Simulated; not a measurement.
## SrFeO3: field-gradient calculation

The run: field-gradient calculation of SrFeO3 (Pm-3m, 5 atoms in the cell). Method and program: DFT PBE, scalar-relativistic, plane waves, PAW, spin-polarised.

The structure derives from a Materials Project entry. Figures and captions count atoms from 1; the log counts them from 0 in places.

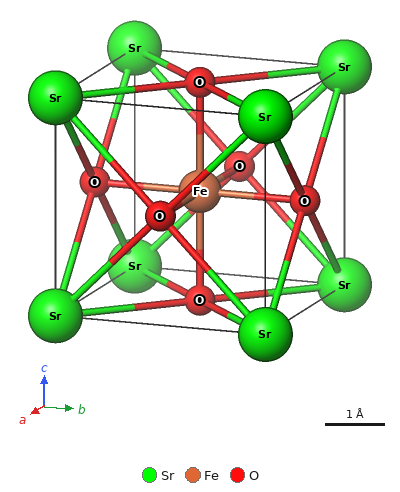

*The input geometry (ball-and-stick view of the cell of the calculation, seen slightly off an axis).*

The input
```yaml
crystal:
  lattice:
    - [3.8496237491, 0.0, 0.0]
    - [0.0, 3.8496237491, 0.0]
    - [0.0, 0.0, 3.8496237491]
  atoms:
    - { symbol: Sr, position: [0.0, 0.0, 0.0] }
    - { symbol: Fe, position: [0.5, 0.5, 0.5], spin: 3.08 }
    - { symbol: O, position: [0.0, 0.5, 0.5] }
    - { symbol: O, position: [0.5, 0.0, 0.5] }
    - { symbol: O, position: [0.5, 0.5, 0.0] }
basis:
  ecutwfc: 420
  ecutrho_ratio: 4
kpoints:
  mp_grid: { grid: [8, 8, 8] }
hamiltonian:
  xc: pbe
scf:
  occupations: { method: gaussian, width: 0.05 }
  lower_state_search: "off"
output:
  forces: true
  stress: true
  eigenvalues: true
  populations: true
  efg:
    contact_densities: true
    quadrupole_moments_barn: { Sr: 0.305, Fe: 0.16, O: -0.02558 }
magnetization:
  spin_polarized: true
checkpoint:
  read: start.run
  write: ck
  compress: false
  write_wavefunctions: false
  write_every: 100000
```

Run as:
```bash
dft run input.yaml --threads 2 --pin off --max-ram 5120MiB --backend cpu --events-out ev --progress --plain --runs-dir out
```

What the program printed
```
Sr: output.efg is read without spin–orbit coupling, which moves field gradients at and beside such atoms by some per cent and up to a factor of two; PAW files take it under magnetization.noncollinear and magnetization.spin_orbit
Engine: dft, x86_64-unknown-linux-gnu
Pseudopotentials: kind: paw
Pseudopotential: Sr, paw, valence charge 10, recommended cutoff 420 eV (normal), Sr.paw
Pseudopotential: Fe, paw, valence charge 16, recommended cutoff 420 eV (normal), Fe.paw
Pseudopotential: O, paw, valence charge 6, recommended cutoff 420 eV (normal), O.paw
Functional definition: PBE
  parameter kappa = 0.804
  parameter beta = 0.06672455060314922
  exchange = pbe_x(kappa = kappa, mu = beta*pi^2/3)
  correlation = pbe_c(beta = beta)
Crystal: 5 atoms, lattice volume = 57.050 Å³
Basis set: ecut = 420 eV, 1141 PW (Γ), exchange–correlation on 54×54×54 points (8 copies of the dense FFT grid, shifted against one another)
Bands: 29, of which v1, the nominal top of the filled ones, is band 22 counted from 1 (21 counted from 0)
Symmetry: 48 space group operations
Space group: Pm-3m (ITA 221), of the structure as read, at distance tolerance 3.8e-5 Å
Magnetic group: BNS 221.92 (UNI 1594), of the structure as read, at distance tolerance 3.8e-5 Å
k-points: 35 of 512
Non-local potential: Sr, projectors of the file, l = 0: 3, l = 1: 2, l = 2: 2
Non-local potential: Fe, projectors of the file, l = 0: 3, l = 1: 2, l = 2: 3, l = 3: 1
Non-local potential: O, projectors of the file, l = 0: 2, l = 1: 2, l = 2: 1
PAW form: soft (Blöchl's): semilocal exchange-correlation on the pseudo side does not see the compensation charge
PAW one-centre angular grid: Sr, 110 points (default); XC on 64 Gauss nodes
PAW one-centre angular grid: Fe, 590 points (default); XC on 64 Gauss nodes
PAW one-centre angular grid: O, 110 points (default); XC on 64 Gauss nodes
Initial density: read from a saved state, or passed on in memory by an earlier SCF of this step, an earlier step, the calling program or the single point that the run made first
Stability of the state it starts from, as read at its close in the collinear treatment: not read negative (Ritz values of 1 − χ₀K, real part plus size of imaginary part, from 0.67 to 0.85, by its mixing steps under the symmetry group of the SCF that read it); its run was given moments
Starting moments: Σ|m| = 3.08 μB on 1 of 5 sites; this step starts from the density that it was given
Initial wavefunctions: pseudopotential atomic-orbital guess
Functional: x = pbe(κ = 0.804, μ = 0.2195149727645171), c = pbe(β = 0.06672455060314922)
iter 1 solved again at ethr=4.75e-6 eV; its pass at ethr=3.10e-3 eV (dr2=2.09e-3 eV) is discarded
SCF iter   1: F=—  HF=-9729.557170 eV  |F-HF|=—  |Δ(HF+E_count)|=         —  Δρ=4.07e-6 (↑1.26e-6 ↓4.07e-6)  dr2=1.12e-8  dr2_m=2.25e-9  M=3.641 μB ∫|m|=3.696 μB  β_m=0.30  ethr=4.75e-6  ⟨swp⟩=3.3  Hψ=14437  notcnv=0
eigensolver tolerance schedule: the retry pair's looser diagonalisation over-reported the residual by 186581.64 of it (diagonalisation noise at an unbounded share of the residual, at the tolerance the schedule requests for it); recorded, not acted on — ethr = c·dr2/N_el stays at c = 1.0e-1
preconditioner: auto → Kerker (q_TF=auto, 2.613 Å⁻¹)  [metal: Δε(μ)=0.012 eV  Ē_g=12.928 eV  σ=0.050 eV  W_gap=0.13  n_scr=18 (ndim 8)  ℏωp=28.7 eV  f_vac=0.000  D(μ)=1.76/eV (n_scr^D=18)]
spin=Collinear: Kerker preconditioning applied to the charge; magnetization (m = ρ↑ − ρ↓) channel mixes plain (no charge-response kernel on spin).
SCF iter   2: F=—  HF=-9729.557171 eV  |F-HF|=—  |Δ(HF+E_count)|=   1.60e-6  Δρ=1.70e-6 (↑8.27e-7 ↓1.70e-6)  dr2=1.93e-9  dr2_m=2.19e-10  M=3.641 μB ∫|m|=3.696 μB  β_m=0.26  ethr=2.55e-11  ⟨swp⟩=8.7  Hψ=11272  notcnv=0
SCF iter   3: F=-9729.557171 eV  HF=-9729.557171 eV  |F-HF|=1.93e-10  |Δ(HF+E_count)|=  1.67e-10  Δρ=6.47e-7 (↑4.90e-7 ↓6.47e-7)  dr2=2.83e-10  dr2_m=5.14e-11  M=3.641 μB ∫|m|=3.696 μB  ethr=4.38e-12  ⟨swp⟩=1.3  Hψ=4896  notcnv=0
SCF 1 converged in 3 iterations: F = -9729.557171 eV  dr2 = 2.83e-10
  greatest PAW one-centre occupation: 1.001 electrons in one spin orbital (limit 2), on the Fe atom at site 1 (counted from 0), in its partial waves of l = 1
SCF converged after 3 iterations
Magnetization: 3.6406 μB (23.8203 up, 20.1797 down)
Absolute magnetization: 3.7003 μB (∫|ρ↑−ρ↓|, with the PAW one-centre terms)
Spin contamination: 0.0517 ħ² per cell (⟨S²⟩ above its minimum at these occupations)
Per-site moments (μB) at R_I (Å): [(0.009059536953593001, 1.1228642114272236), (2.8001939458144394, 0.793984898251875), (0.16558481753147972, 0.793984898251875), (0.16558481753147872, 0.793984898251875), (0.1655848175314786, 0.793984898251875)]
Free energy (F): -9729.557171 eV
Harris-Foulkes:  -9729.557171 eV  (|F-HF|=1.93e-10)
Internal energy: -9729.554975 eV  (E = F + TS)
E sigma→0 (E₀):  -9729.556073 eV
Entropy (-TS):   -0.002196 eV (-0.439 meV/atom)
Fermi energy:    10.708272 eV
--- Per-component energies (eV) ---
  E_band       = -361.986198
  E_kinetic    = 1113.141341
  E_local      = -4375.604262  (includes V_loc(G=0)·N_el)
  E_nonlocal   = 563.451668
  E_hartree    = 1685.477250
  E_xc         = -512.765213
  E_vxc        = -596.639627  (∫ρ·V_xc dr)
  E_paw        = -4530.220048  (= ΣΔE_a)
  E_vpaw       = -437.299230  (= ΣTr[D̂ρ^β])
  E_aug_tail   = 0.008835  (compensation charges beyond the density's cutoff)
  E_ewald      = -3673.044547
  E_smearing   = -0.002196  (= −TS)
  E_closure    = -0.000000  (closes the sum)
  Σ components = -9729.557171   (vs F -9729.557171, Δ=0.00e0)
--- Forces (eV/Å), atoms counted from 1 ---
  atom   1  Sr     0.00000000    -0.00000000     0.00000000
  atom   2  Fe     0.00000000    -0.00000000    -0.00000000
  atom   3  O      0.00000000    -0.00000000    -0.00000000
  atom   4  O      0.00000000     0.00000000    -0.00000000
  atom   5  O      0.00000000    -0.00000000     0.00000000
  max |Σ_I F_I| component: 1.14e-28 eV/Å
--- Stress (GPa, compression-positive) ---
        0.002770       0.000000       0.000000
        0.000000       0.002770      -0.000000
        0.000000       0.000000       0.002770
  P = ⅓ Tr σ = 0.0028 GPa (0.028 kbar)
--- PAW observables at the nuclei: V_zz in 10²¹ V/m², potentials from the cell's mean, atoms counted from 1 ---
  atom   1  Sr V_zz =    +0.000000   η = 0.0000   by run symmetry: forbidden   C_q = +0.0000 MHz
            electrostatic potential = -5513.012796 V   contact ρ = 401062.229267 e/Å³   contact ρ_s (e/Å³): all electrons +0.439703, valence +0.438605
  atom   2  Fe V_zz =    +0.000000   η = 0.0000   by run symmetry: forbidden   C_q = +0.0000 MHz
            electrostatic potential = -3204.354019 V   contact ρ = 100574.194263 e/Å³   contact ρ_s (e/Å³): all electrons -2.098213, valence +5.327798
  atom   3  O  V_zz =   +11.322438   η = 0.0000   by run symmetry: allowed   C_q = -7.0032 MHz
            electrostatic potential = -626.351456 V   contact ρ = 2158.115286 e/Å³   contact ρ_s (e/Å³): all electrons +1.072146, valence +1.299168
  atom   4  O  V_zz =   +11.322438   η = 0.0000   by run symmetry: allowed   C_q = -7.0032 MHz
            electrostatic potential = -626.351456 V   contact ρ = 2158.115286 e/Å³   contact ρ_s (e/Å³): all electrons +1.072146, valence +1.299168
  atom   5  O  V_zz =   +11.322438   η = 0.0000   by run symmetry: allowed   C_q = -7.0032 MHz
            electrostatic potential = -626.351456 V   contact ρ = 2158.115286 e/Å³   contact ρ_s (e/Å³): all electrons +1.072146, valence +1.299168
--- Band table (eV; the first three rows and the last of 70) ---
  k-point 0 ↑: bands = ["-79.5042", "-45.4819", "-45.4819", "-45.4819", "-22.2056", "-7.9595", "-6.4871", "-6.4871", "-4.2157", "-4.2157", "-4.2157", "6.2311", "6.2311", "6.2311", "7.0480", "7.0480", "7.0480", "8.5117", "8.5117", "8.8059", "8.8059", "8.8059", "9.5504", "9.5504", "9.5504", "15.8729", "15.8729", "16.7631", "18.5226"]
  k-point 1 ↑: bands = ["-79.5042", "-45.4821", "-45.4819", "-45.4819", "-22.2012", "-7.9504", "-6.5455", "-6.4810", "-4.2057", "-4.2057", "-4.1205", "5.8219", "6.2051", "6.2051", "6.9293", "6.9293", "7.0515", "8.3531", "8.5095", "8.6775", "8.8892", "8.8892", "9.5564", "9.5564", "9.9031", "16.1364", "16.1466", "17.1317", "18.5459"]
  k-point 2 ↑: bands = ["-79.5042", "-45.4827", "-45.4818", "-45.4818", "-22.1907", "-7.9461", "-6.6396", "-6.4662", "-4.1814", "-4.1814", "-3.9186", "5.0614", "6.1517", "6.1517", "6.6699", "6.6699", "7.0598", "7.9709", "8.3750", "8.5220", "9.0105", "9.0105", "9.6204", "9.6204", "10.5496", "16.8056", "16.8315", "18.1172", "18.6043"]
  k-point 34 ↓: bands = ["-75.9082", "-41.9820", "-41.9820", "-41.9820", "-22.1203", "-6.3351", "-6.3351", "-6.3351", "-4.4969", "-4.4969", "-4.4969", "4.0158", "5.6160", "5.6160", "6.5256", "6.5256", "6.5256", "10.3980", "10.3980", "10.3980", "12.1933", "12.1933", "12.1933", "15.1829", "15.1829", "17.5141", "17.5141", "17.5141", "20.3958"]
--- Löwdin populations: 5 sites ---
  site symbol       q [e]    m [muB]
     0     Sr      8.2895     0.0122
     1     Fe     14.7000     2.8636
     2      O      6.8868     0.2470
     3      O      6.8868     0.2470
     4      O      6.8868     0.2470
  spilling = 0.007958 (of n_electrons = 44.000000)
```

File populations.tsv
```
# site	symbol	l	j	q_up	q_dn
# orbitals = lowdin
# n_electrons = 44.000000
# spilling = 0.007958
0	Sr	0_4S	-	0.982908	0.982604
0	Sr	0_5S	-	0.176777	0.167028
0	Sr	1_4P	-	2.991139	2.989020
1	Fe	0_3S	-	0.991435	0.991804
1	Fe	0_4S	-	0.243859	0.231458
1	Fe	1_3P	-	2.997349	2.997327
1	Fe	2_3D	-	4.549138	1.697599
2	O	0_2S	-	0.933961	0.909489
2	O	1_2P	-	2.632921	2.410427
3	O	0_2S	-	0.933961	0.909489
3	O	1_2P	-	2.632921	2.410427
4	O	0_2S	-	0.933961	0.909489
4	O	1_2P	-	2.632921	2.410427
```

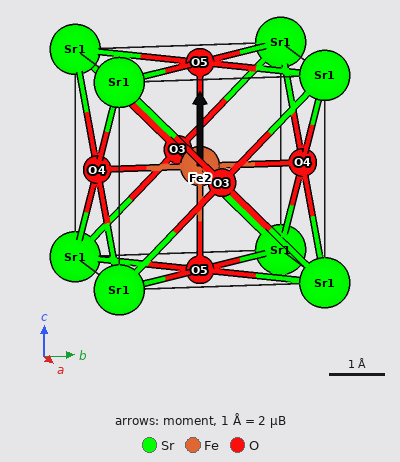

*Magnetic moments of the sites as black arrows (ball-and-stick view of the cell of the calculation, seen slightly off an axis; atoms are numbered from 1 in the order of the input); small moments hardly show. The run is collinear, so the axis drawn is arbitrary.*

Site moments: Fe2 (2.80 μB); all 3 O atoms (0.17 μB). They are counted near the atoms and needn't add up to the moment of the cell.

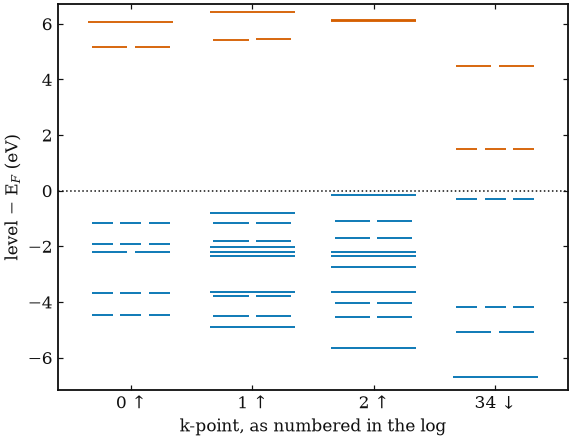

*Kohn–Sham levels near the Fermi level (dotted) at the few k-points that the log prints; levels within 0.02 eV of each other stand side by side.*

The system is metallic on the full mesh.

Key numbers

| quantity | value |
| --- | --- |
| outcome | converged |
| space group (tolerance 0.01 Å) | Pm-3m (221) |
| electrons treated | 44 |
| free energy | −9729.5572 eV |
| Fermi energy | 10.708 eV |
| gap on the k-point mesh | none (metallic) |
| net moment of the cell | 3.64 μB |
| integrated absolute moment | 3.70 μB |
| pressure | 0.00 GPa |
| field gradient V_zz (10²¹ V/m²) | Sr 0.0000, Fe 0.0000, O 11.32, O 11.32, O 11.32 |
| largest force (length of the vector) | under 0.001 eV/Å |
| hardware | 2 threads of AMD EPYC (Zen 5), 24 GiB of memory available, shared host |
| wall time | 2 s (CPU time 3.5 s) |
| peak memory | 0.52 GiB |

Warnings of the run: the field gradients leave out spin–orbit coupling.
